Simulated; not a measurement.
## The vacancy V_O in ZnO (P6_3mc) at charge +2

Aim: the structure, spin and electronic states of V_O in ZnO (P6_3mc) with charge +2. The model is a cell of 72 host atoms with 1 O taken out.

Method: plane-wave PAW DFT, r2SCAN and PBEsol; relaxation and single points of a defect supercell at fixed charge in a uniform background.

## Step 1: Set-up

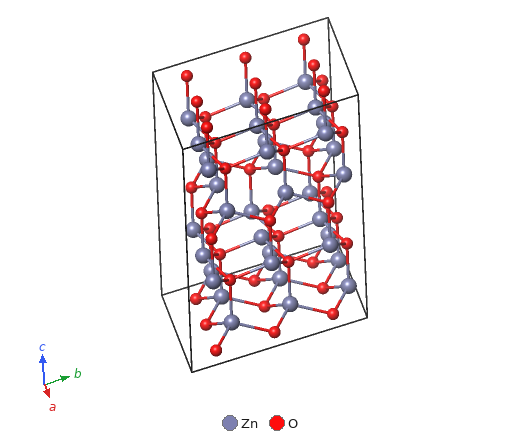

Start, viewed slightly off an axis; zinc blue, oxygen red. Some periodic images of atoms are drawn too.

The cell holds 71 atoms: 36 Zn and 35 O. Cell: a = 9.705 Å, b = 9.705 Å, c = 10.424 Å, α = 90.0°, β = 90.0°, γ = 120.0°. It derives from ZnO (space group P6_3mc). Nearest the centre at fractional (0.556, 0.444, 0.440): Zn30 at 1.97 Å, Zn61 at 1.97 Å, Zn37 at 1.97 Å, Zn33 at 1.98 Å, O59 at 3.21 Å, O28 at 3.21 Å, O35 at 3.21 Å, O32 at 3.21 Å. The cell carries charge +2.

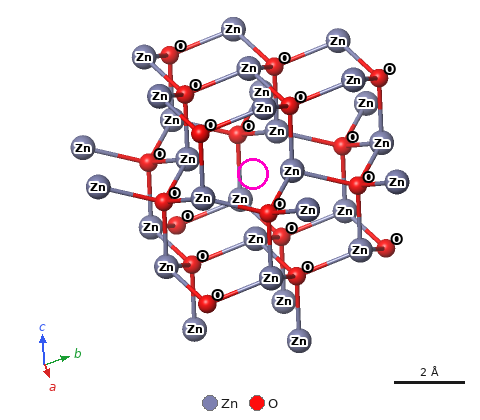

The atoms within 5 Å of the centre. A ring marks the centre wherever it is empty.

The host's dielectric constants go in as inputs: (5.30, 5.30, 5.34) for the electrons alone, (10.07, 10.07, 10.93) with the ions, from a response run on this crystal (DFPT, PBEsol) at that run's own cell.

The cell's shortest repeat is 9.7 Å.

## Step 2: Relaxation, r2SCAN

Random displacements of about 0.05 Å break the site symmetry at the start, so that the relaxation can reach a distorted minimum if there is one. Forces are taken at one point at (¼, ¼, ¼). The cell holds 2 electrons fewer than the neutral one, with a uniform background that keeps it neutral on the whole.

The input, qp2.relax/input.yaml:

```yaml
crystal:
  lattice:
    - [9.70468648, 0.0, 0.0]
    - [-4.85234324, 8.40450503, 0.0]
    - [0.0, 0.0, 10.424417]
  atoms:
    - { symbol: Zn, position: [0.22222222, 0.11111111, 0.25020876] }
    - { symbol: Zn, position: [0.11111111, 0.22222222, 0.00020876] }
    - { symbol: O, position: [0.22222222, 0.11111111, 0.43994624] }
    - { symbol: O, position: [0.11111111, 0.22222222, 0.18994624] }
    - { symbol: Zn, position: [0.22222222, 0.11111111, 0.75020876] }
    - { symbol: Zn, position: [0.11111111, 0.22222222, 0.50020876] }
    - { symbol: O, position: [0.22222222, 0.11111111, 0.93994624] }
    - { symbol: O, position: [0.11111111, 0.22222222, 0.68994624] }
    - { symbol: Zn, position: [0.22222222, 0.44444444, 0.25020876] }
    - { symbol: Zn, position: [0.11111111, 0.55555556, 0.00020876] }
    - { symbol: O, position: [0.22222222, 0.44444444, 0.43994624] }
    - { symbol: O, position: [0.11111111, 0.55555556, 0.18994624] }
    - { symbol: Zn, position: [0.22222222, 0.44444444, 0.75020876] }
    - { symbol: Zn, position: [0.11111111, 0.55555556, 0.50020876] }
    - { symbol: O, position: [0.22222222, 0.44444444, 0.93994624] }
    - { symbol: O, position: [0.11111111, 0.55555556, 0.68994624] }
    - { symbol: Zn, position: [0.22222222, 0.77777778, 0.25020876] }
    - { symbol: Zn, position: [0.11111111, 0.88888889, 0.00020876] }
    - { symbol: O, position: [0.22222222, 0.77777778, 0.43994624] }
    - { symbol: O, position: [0.11111111, 0.88888889, 0.18994624] }
    - { symbol: Zn, position: [0.22222222, 0.77777778, 0.75020876] }
    - { symbol: Zn, position: [0.11111111, 0.88888889, 0.50020876] }
    - { symbol: O, position: [0.22222222, 0.77777778, 0.93994624] }
    - { symbol: O, position: [0.11111111, 0.88888889, 0.68994624] }
    - { symbol: Zn, position: [0.55555556, 0.11111111, 0.25020876] }
    - { symbol: Zn, position: [0.44444444, 0.22222222, 0.00020876] }
    - { symbol: O, position: [0.55555556, 0.11111111, 0.43994624] }
    - { symbol: O, position: [0.44444444, 0.22222222, 0.18994624] }
    - { symbol: Zn, position: [0.55555556, 0.11111111, 0.75020876] }
    - { symbol: Zn, position: [0.44444444, 0.22222222, 0.50020876] }
    - { symbol: O, position: [0.55555556, 0.11111111, 0.93994624] }
    - { symbol: O, position: [0.44444444, 0.22222222, 0.68994624] }
    - { symbol: Zn, position: [0.55555556, 0.44444444, 0.25020876] }
    - { symbol: Zn, position: [0.44444444, 0.55555556, 0.00020876] }
    - { symbol: O, position: [0.44444444, 0.55555556, 0.18994624] }
    - { symbol: Zn, position: [0.55555556, 0.44444444, 0.75020876] }
    - { symbol: Zn, position: [0.44444444, 0.55555556, 0.50020876] }
    - { symbol: O, position: [0.55555556, 0.44444444, 0.93994624] }
    - { symbol: O, position: [0.44444444, 0.55555556, 0.68994624] }
    - { symbol: Zn, position: [0.55555556, 0.77777778, 0.25020876] }
    - { symbol: Zn, position: [0.44444444, 0.88888889, 0.00020876] }
    - { symbol: O, position: [0.55555556, 0.77777778, 0.43994624] }
    - { symbol: O, position: [0.44444444, 0.88888889, 0.18994624] }
    - { symbol: Zn, position: [0.55555556, 0.77777778, 0.75020876] }
    - { symbol: Zn, position: [0.44444444, 0.88888889, 0.50020876] }
    - { symbol: O, position: [0.55555556, 0.77777778, 0.93994624] }
    - { symbol: O, position: [0.44444444, 0.88888889, 0.68994624] }
    - { symbol: Zn, position: [0.88888889, 0.11111111, 0.25020876] }
    - { symbol: Zn, position: [0.77777778, 0.22222222, 0.00020876] }
    - { symbol: O, position: [0.88888889, 0.11111111, 0.43994624] }
    - { symbol: O, position: [0.77777778, 0.22222222, 0.18994624] }
    - { symbol: Zn, position: [0.88888889, 0.11111111, 0.75020876] }
    - { symbol: Zn, position: [0.77777778, 0.22222222, 0.50020876] }
    - { symbol: O, position: [0.88888889, 0.11111111, 0.93994624] }
    - { symbol: O, position: [0.77777778, 0.22222222, 0.68994624] }
    - { symbol: Zn, position: [0.88888889, 0.44444444, 0.25020876] }
    - { symbol: Zn, position: [0.77777778, 0.55555556, 0.00020876] }
    - { symbol: O, position: [0.88888889, 0.44444444, 0.43994624] }
    - { symbol: O, position: [0.77777778, 0.55555556, 0.18994624] }
    - { symbol: Zn, position: [0.88888889, 0.44444444, 0.75020876] }
    - { symbol: Zn, position: [0.77777778, 0.55555556, 0.50020876] }
    - { symbol: O, position: [0.88888889, 0.44444444, 0.93994624] }
    - { symbol: O, position: [0.77777778, 0.55555556, 0.68994624] }
    - { symbol: Zn, position: [0.88888889, 0.77777778, 0.25020876] }
    - { symbol: Zn, position: [0.77777778, 0.88888889, 0.00020876] }
    - { symbol: O, position: [0.88888889, 0.77777778, 0.43994624] }
    - { symbol: O, position: [0.77777778, 0.88888889, 0.18994624] }
    - { symbol: Zn, position: [0.88888889, 0.77777778, 0.75020876] }
    - { symbol: Zn, position: [0.77777778, 0.88888889, 0.50020876] }
    - { symbol: O, position: [0.88888889, 0.77777778, 0.93994624] }
    - { symbol: O, position: [0.77777778, 0.88888889, 0.68994624] }
  host:
    repeats: [3, 3, 2]
    atoms:
      - { symbol: Zn, position: [0.66666667, 0.33333333, 0.50041752] }
      - { symbol: Zn, position: [0.33333333, 0.66666667, 0.00041752] }
      - { symbol: O, position: [0.66666667, 0.33333333, 0.87989248] }
      - { symbol: O, position: [0.33333333, 0.66666667, 0.37989248] }
total_charge: 2
basis:
  ecutwfc: 500
  xc_grid: 2
hamiltonian:
  xc: r2scan
  pseudopotentials: { kind: paw, paw: { folder: soft_1 } }
kpoints:
  mp_grid: { grid: [1, 1, 1], shift: [0.25, 0.25, 0.25] }
scf:
  occupations: { method: fixed }
  max_iter: 60
output:
  forces: true
  charged_corrections:
    epsilon: [5.3, 5.3, 5.34]
    static_epsilon: [10.07, 10.07, 10.93]
    defect_position: [0.555556, 0.444444, 0.439946]
relax:
  f_tol: 0.02
  max_steps: 80
  random_displacement: { amplitude: 0.05, seed: 7511 }
checkpoint:
  write: "../qp2.relax.run"
  compress: false
  write_wavefunctions: true
  write_every: 100000
```

On the command line:

```
dft run input.yaml --threads 4 --pin off --max-ram 15073MiB --backend cpu --events-out ev --progress --plain --runs-dir out
```

Numbers of over 12 decimals in the logs are rounded to 6 here.

The program printed:

```text
[... repeated set-up lines and file paths are left out, and long positions are rounded to six places ...]
Engine: dft, aarch64-unknown-linux-gnu
Pseudopotentials: kind: paw
Pseudopotential: Zn, paw, valence charge 12, recommended cutoff 500 eV (meta_gga), soft_1/Zn.paw
Pseudopotential: O, paw, valence charge 6, recommended cutoff 500 eV (meta_gga), soft_1/O.paw
Functional definition: r2SCAN
  parameter k0 = 0.174
  parameter k1 = 0.065
  parameter a1 = 4.9479
  exchange = r2scan_x(k0 = k0, k1 = k1, a1 = a1)
  correlation = r2scan_c
Crystal: 71 atoms, lattice volume = 850.248 Å³
Basis set: ecut = 500 eV, 21561 PW (Γ), exchange–correlation on 144×144×160 points (8 copies of the dense FFT grid, shifted against one another)
Bands: 391, of which v1, the nominal top of the filled ones, is band 320 counted from 1 (319 counted from 0)
Symmetry: 1 space group operations
k-points: 1
Non-local potential: Zn, projectors of the file, l = 0: 2, l = 1: 2, l = 2: 3, l = 3: 1
Non-local potential: O, projectors of the file, l = 0: 2, l = 1: 2, l = 2: 1
PAW form: soft (Blöchl's): semilocal exchange-correlation on the pseudo side does not see the compensation charge
PAW frozen core: Zn, regenerated for the run's functional (the file was generated under x = pbe(κ = 0.804, μ = 0.219515), c = pbe(β = 0.066725))
PAW frozen core: O, regenerated for the run's functional (the file was generated under x = pbe(κ = 0.804, μ = 0.219515), c = pbe(β = 0.066725))
PAW one-centre angular grid: Zn, 590 points (default); XC on 160 Gauss nodes
PAW one-centre angular grid: O, 302 points (default); XC on 160 Gauss nodes
Initial density: superposition of atomic densities (chi_scale 0.1, normalization cell, long waves kept (reshape's long-wave potential 0.41 eV rms))
Initial wavefunctions: pseudopotential atomic-orbital guess
Functional: x = r2scan, c = r2scan; τ floored in thin density (d = 2e-4 eV/Å³)
SCF iter   1: F=—  HF=-139685.243723 eV  |F-HF|=—  |Δ(HF+E_count)|=         —  Δρ=1.36e-1  dr2=8.34e1  dr2_τ=1.46e0  ethr=3.10e-3  ⟨swp⟩=5.0  Hψ=1425  notcnv=0  defer=68
preconditioner: auto → Resta (q_TF=auto, 2.602 Å⁻¹)  ε∞=5.7  [insulator: Δε(μ)=1.025 eV  Ē_g=14.837 eV  n_scr=242 (ndim 8)  ℏωp=32.2 eV  f_vac=0.000  ε∞_Penn≈5.7]
SCF iter   2: F=—  HF=-139662.111183 eV  |F-HF|=—  |Δ(HF+E_count)|=    2.31e1  Δρ=3.12e-2  dr2=7.11e0  dr2_τ=3.43e-1  ethr=3.10e-3  ⟨swp⟩=3.0  Hψ=718  notcnv=0  defer=69
SCF iter   3: F=—  HF=-139660.931756 eV  |F-HF|=—  |Δ(HF+E_count)|=    1.18e0  Δρ=2.20e-2  dr2=3.42e0  dr2_τ=6.63e-2  ethr=1.11e-3  ⟨swp⟩=2.0  Hψ=714  notcnv=0  defer=69
SCF iter   4: F=—  HF=-139661.003636 eV  |F-HF|=—  |Δ(HF+E_count)|=   7.19e-2  Δρ=9.35e-3  dr2=3.45e-1  dr2_τ=1.31e-2  ethr=5.34e-4  ⟨swp⟩=2.0  Hψ=611  notcnv=0  defer=69
SCF iter   5: F=—  HF=-139661.295432 eV  |F-HF|=—  |Δ(HF+E_count)|=   2.92e-1  Δρ=4.40e-3  dr2=1.55e-1  dr2_τ=6.95e-3  ethr=5.39e-5  ⟨swp⟩=3.0  Hψ=716  notcnv=0  defer=69
SCF iter   6: F=—  HF=-139661.251120 eV  |F-HF|=—  |Δ(HF+E_count)|=   4.43e-2  Δρ=1.98e-3  dr2=2.03e-2  dr2_τ=1.26e-4  ethr=2.42e-5  ⟨swp⟩=2.0  Hψ=642  notcnv=0  defer=69
SCF iter   7: F=—  HF=-139661.253408 eV  |F-HF|=—  |Δ(HF+E_count)|=   2.29e-3  Δρ=7.33e-4  dr2=2.83e-3  dr2_τ=1.92e-4  ethr=3.17e-6  ⟨swp⟩=3.0  Hψ=643  notcnv=0  defer=69
SCF iter   8: F=—  HF=-139661.253652 eV  |F-HF|=—  |Δ(HF+E_count)|=   2.45e-4  Δρ=3.53e-4  dr2=6.04e-4  dr2_τ=9.53e-6  ethr=4.42e-7  ⟨swp⟩=2.0  Hψ=611  notcnv=0  defer=69
SCF iter   9: F=—  HF=-139661.253604 eV  |F-HF|=—  |Δ(HF+E_count)|=   4.83e-5  Δρ=6.83e-5  dr2=3.36e-5  dr2_τ=1.96e-6  ethr=9.44e-8  ⟨swp⟩=2.0  Hψ=603  notcnv=0  defer=69
SCF iter  10: F=—  HF=-139661.253609 eV  |F-HF|=—  |Δ(HF+E_count)|=   5.05e-6  Δρ=5.30e-5  dr2=1.58e-5  dr2_τ=1.26e-6  ethr=1.56e-9  ⟨swp⟩=4.0  Hψ=1320  notcnv=0
SCF iter  11: F=-139661.253603 eV  HF=-139661.253606 eV  |F-HF|=2.48e-6  |Δ(HF+E_count)|=   3.70e-6  Δρ=2.71e-5  dr2=2.98e-6  dr2_τ=1.47e-7  ethr=1.56e-9  ⟨swp⟩=4.0  Hψ=1320  notcnv=0
SCF 1 converged in 11 iterations: F = -139661.253603 eV  dr2 = 2.98e-6
  greatest PAW one-centre occupation: 0.988 electrons in one spin orbital (limit 2), on the Zn atom at site 29 (counted from 0), in its partial waves of l = 2
relax step   1: F+E_penalty+E_count = -139661.25360302 eV  Δ(F+E_penalty+E_count) = +0.000e0 eV  max|allowed force component| = 1.645e0 eV/Å  Δτ_max = 0.0000 Å  (11 SCF iters, dr2 threshold 1.00e-5 eV, accepted)
[... the SCF cycles and remarks between the steps are left out from here to the last step ...]
relax step   2: F+E_penalty+E_count = -139662.57594173 eV  Δ(F+E_penalty+E_count) = -1.322e0 eV  max|allowed force component| = 1.167e0 eV/Å  Δτ_max = 0.1585 Å  (7 SCF iters, dr2 threshold 1.00e-4 eV, accepted)
relax step   3: F+E_penalty+E_count = -139663.63279746 eV  Δ(F+E_penalty+E_count) = -1.057e0 eV  max|allowed force component| = 3.544e-1 eV/Å  Δτ_max = 0.1989 Å  (7 SCF iters, dr2 threshold 8.51e-5 eV, accepted)
relax step   4: F+E_penalty+E_count = -139663.73292175 eV  Δ(F+E_penalty+E_count) = -1.001e-1 eV  max|allowed force component| = 4.825e-2 eV/Å  Δτ_max = 0.1341 Å  (7 SCF iters, dr2 threshold 1.16e-5 eV, accepted)
SCF iter   1: F=—  HF=-139663.725103 eV  |F-HF|=—  |Δ(HF+E_count)|=         —  Δρ=1.48e-3  dr2=9.96e-3  dr2_τ=4.10e-2  ethr=1.98e-5  ⟨swp⟩=6.0  Hψ=890  notcnv=0  defer=69
SCF iter   2: F=—  HF=-139663.734891 eV  |F-HF|=—  |Δ(HF+E_count)|=   9.79e-3  Δρ=7.67e-4  dr2=2.00e-3  dr2_τ=5.90e-5  ethr=1.56e-6  ⟨swp⟩=3.0  Hψ=751  notcnv=0  defer=69
SCF iter   3: F=—  HF=-139663.734843 eV  |F-HF|=—  |Δ(HF+E_count)|=   4.77e-5  Δρ=1.92e-4  dr2=1.65e-4  dr2_τ=1.52e-5  ethr=3.13e-7  ⟨swp⟩=2.0  Hψ=614  notcnv=0  defer=69
SCF iter   4: F=—  HF=-139663.734862 eV  |F-HF|=—  |Δ(HF+E_count)|=   1.83e-5  Δρ=7.21e-5  dr2=2.74e-5  dr2_τ=2.05e-6  ethr=2.57e-8  ⟨swp⟩=2.0  Hψ=647  notcnv=0  defer=67
SCF iter   5: F=—  HF=-139663.735531 eV  |F-HF|=—  |Δ(HF+E_count)|=   6.69e-4  Δρ=2.33e-5  dr2=5.15e-6  dr2_τ=1.90e-7  ethr=4.29e-9  ⟨swp⟩=2.0  Hψ=611  notcnv=0  defer=64
SCF iter   6: F=—  HF=-139663.735532 eV  |F-HF|=—  |Δ(HF+E_count)|=   1.10e-6  Δρ=1.25e-5  dr2=1.72e-6  dr2_τ=9.54e-8  ethr=8.05e-10  ⟨swp⟩=2.0  Hψ=646  notcnv=0  defer=64
SCF iter   7: F=—  HF=-139663.735532 eV  |F-HF|=—  |Δ(HF+E_count)|=   9.71e-8  Δρ=3.72e-6  dr2=1.59e-7  dr2_τ=3.66e-9  ethr=2.69e-10  ⟨swp⟩=2.0  Hψ=647  notcnv=0  defer=64
SCF iter   8: F=-139663.735532 eV  HF=-139663.735532 eV  |F-HF|=3.18e-8  |Δ(HF+E_count)|=   2.33e-8  Δρ=2.41e-6  dr2=4.63e-8  dr2_τ=4.14e-9  ethr=1.56e-11  ⟨swp⟩=4.0  Hψ=1319  notcnv=0
SCF 5 converged in 8 iterations: F = -139663.735532 eV  dr2 = 4.63e-8
relax step   5: F+E_penalty+E_count = -139663.73553205 eV  Δ(F+E_penalty+E_count) = -2.610e-3 eV  max|allowed force component| = 1.575e-2 eV/Å  Δτ_max = 0.0170 Å  (8 SCF iters, accepted)
NSCF: frozen V_eff on 1 k-points
the band table was solved once a step of the walk had ended and its energy, with any forces and stress, was formed, with the checks that follow a solve (1529 applications of the Hamiltonian). They found nothing against the state; [...]
iter 1 solved again at ethr=7.40e-12 eV; its pass at ethr=3.10e-3 eV (dr2=4.73e-8 eV) is discarded
SCF iter   1: F=—  HF=-139663.735532 eV  |F-HF|=—  |Δ(HF+E_count)|=         —  Δρ=2.41e-6  dr2=4.63e-8  dr2_τ=4.13e-9  ethr=7.40e-12  ⟨swp⟩=1.0  Hψ=1086  notcnv=0
SCF iter   2: F=-139663.735532 eV  HF=-139663.735532 eV  |F-HF|=2.53e-9  |Δ(HF+E_count)|=   8.09e-9  Δρ=6.45e-7  dr2=1.00e-8  dr2_τ=6.61e-10  ethr=7.23e-12  ⟨swp⟩=3.0  Hψ=1027  notcnv=0
SCF 6 converged in 2 iterations: F = -139663.735532 eV  dr2 = 1.00e-8
NSCF: frozen V_eff on 1 k-points
the band table was solved once a step of the walk had ended and its energy, with any forces and stress, was formed, with the checks that follow a solve (1112 applications of the Hamiltonian). They found nothing against the state; [...]
SCF converged after 2 iterations
Free energy (F): -139663.735532 eV
Harris-Foulkes:  -139663.735532 eV  (|F-HF|=2.53e-9)
Internal energy: -139663.735532 eV  (E = F + TS)
E sigma→0 (E₀):  -139663.735532 eV
Fermi energy:    6.673371 eV
--- Per-component energies (eV) ---
  E_band       = 789.261123
  E_kinetic    = 11149.902208
  E_local      = -81462.133618  (includes V_loc(G=0)·N_el)
  E_nonlocal   = 31739.121261
  E_hartree    = 30902.166994
  E_xc         = -4957.676113
  E_vxc        = -5360.761221  (∫ρ·V_xc dr)
  E_paw        = -74826.457892  (= ΣΔE_a)
  E_vpaw       = -17396.648550  (= ΣTr[D̂ρ^β])
  E_aug_tail   = 0.011542  (compensation charges beyond the density's cutoff)
  E_vtau       = 315.431506  (kinetic-family band-sum trace: ∫τ·v_τ [+ j·A + Jᵃ·Aᵃ] dr)
  E_ewald      = -52200.977766
  E_core_change = -7.692147  (= ΣΔE_core)
  E_smearing   = -0.000000  (= −TS)
  E_closure    = -0.000000  (closes the sum)
  E_deformation_potential = 28.025659  (in the stress; not in F)
  Σ components = -139663.735532   (vs F -139663.735532, Δ=0.00e0)
--- Forces (eV/Å), atoms counted from 1 ---
  atom   1  Zn    -0.00193686    -0.00214964     0.00298087
  atom   2  Zn    -0.00115155    -0.00051065     0.00176049
  [... 25 atoms left out ...]
  atom  28  O      0.00091672    -0.00095245     0.00034003
  [... 1 atom left out ...]
  atom  30  Zn     0.00209117     0.00222547     0.00559256
  [... 1 atom left out ...]
  atom  32  O     -0.00005468    -0.00628853     0.00751693
  atom  33  Zn     0.00146609     0.00142562    -0.01539963
  [... 1 atom left out ...]
  atom  35  O     -0.00160556     0.00106781     0.00019416
  [... 1 atom left out ...]
  atom  37  Zn     0.00307138    -0.00093034     0.00668745
  [... 1 atom left out ...]
  atom  39  O     -0.00508954     0.00227317     0.00796632
  [... 19 atoms left out ...]
  atom  59  O      0.00001969    -0.00003362     0.00062881
  [... 1 atom left out ...]
  atom  61  Zn    -0.00002019    -0.00011897     0.00491570
  [... 1 atom left out ...]
  atom  63  O      0.00457526     0.00228917     0.00655014
  [... 8 atoms left out ...]
  max |Σ_I F_I| component: 2.52e-2 eV/Å
--- Charged-cell corrections in eV (Makov–Payne, q = +2.000 e, ε = [10.070, 10.070, 10.930]) ---
  F (periodic)     = -139663.735532  (uncorrected; the corrections below are reported, never added to it)
  E_corr1          = +0.837245  (monopole, q²α_M/2ε̄L, of the cell on which ε is isotropic)
  F Makov-Payne    = -139662.898287  (F + E_corr1; no measured alignment; for a localised charge, not one spread in a band: unchecked)
  no potential alignment in this run, which stands beside a crystal: run the host's input off dft write-host-input, and read the two finished runs by dft place-levels (neither reads a slab, a wire or a sheet, whose cell leaves a vacuum)
--- Band table (eV) ---
  k-point 0: bands = ["-12.2917", "-12.1962", "-12.1777", "-12.0925", [... 383 left out ...] "17.4066", "17.4969", "17.6204", "17.7680"]
--- Relaxed structure (5 steps of the walk, 5 accepted, 0 SCFs on fresh bases) ---
  F+E_penalty+E_count = -139663.73553205 eV   max|allowed force component| = 1.575e-2 eV/Å
  atoms:
    - { symbol: Zn, position: [0.220912, 0.110723, 0.247341] }
    - { symbol: Zn, position: [0.109675, 0.222132, 0.000828] }
    [... 25 atoms left out ...]
    - { symbol: O, position: [0.443902, 0.220432, 0.190352] }
    [... 1 atom left out ...]
    - { symbol: Zn, position: [0.422052, 0.177777, 0.515042] }
    [... 1 atom left out ...]
    - { symbol: O, position: [0.445314, 0.223327, 0.693085] }
    - { symbol: Zn, position: [0.556147, 0.444660, 0.204854] }
    [... 1 atom left out ...]
    - { symbol: O, position: [0.444093, 0.556808, 0.190366] }
    [... 1 atom left out ...]
    - { symbol: Zn, position: [0.422055, 0.578968, 0.515269] }
    [... 1 atom left out ...]
    - { symbol: O, position: [0.445372, 0.555619, 0.693057] }
    [... 19 atoms left out ...]
    - { symbol: O, position: [0.780412, 0.556921, 0.190423] }
    [... 1 atom left out ...]
    - { symbol: Zn, position: [0.823064, 0.578801, 0.515112] }
    [... 1 atom left out ...]
    - { symbol: O, position: [0.777657, 0.555596, 0.693174] }
    [... 8 atoms left out ...]
```

The job ended after 2.7 min (4 threads of Arm Neoverse V2, shared host; peak memory 2.8 GiB; 10 min of CPU time).

[end of part 1 of 2]

[Logs are printed without paths, hosts, clocks, repeated set-up lines and the standing remarks that a program may print on its own settings, such as how far it seeks lower states.]

[Hosts, paths, dates, database ids (printed as entryN), source tags and the programs' standing remarks are cut or masked in the printed files.]

[A defect's name tells the site on which it was built; relaxed atoms can leave that site.]

[For some hosts the program warned that the k-mesh of the response run may be too coarse for force constants and the static dielectric constant; such warnings are not shown here.]
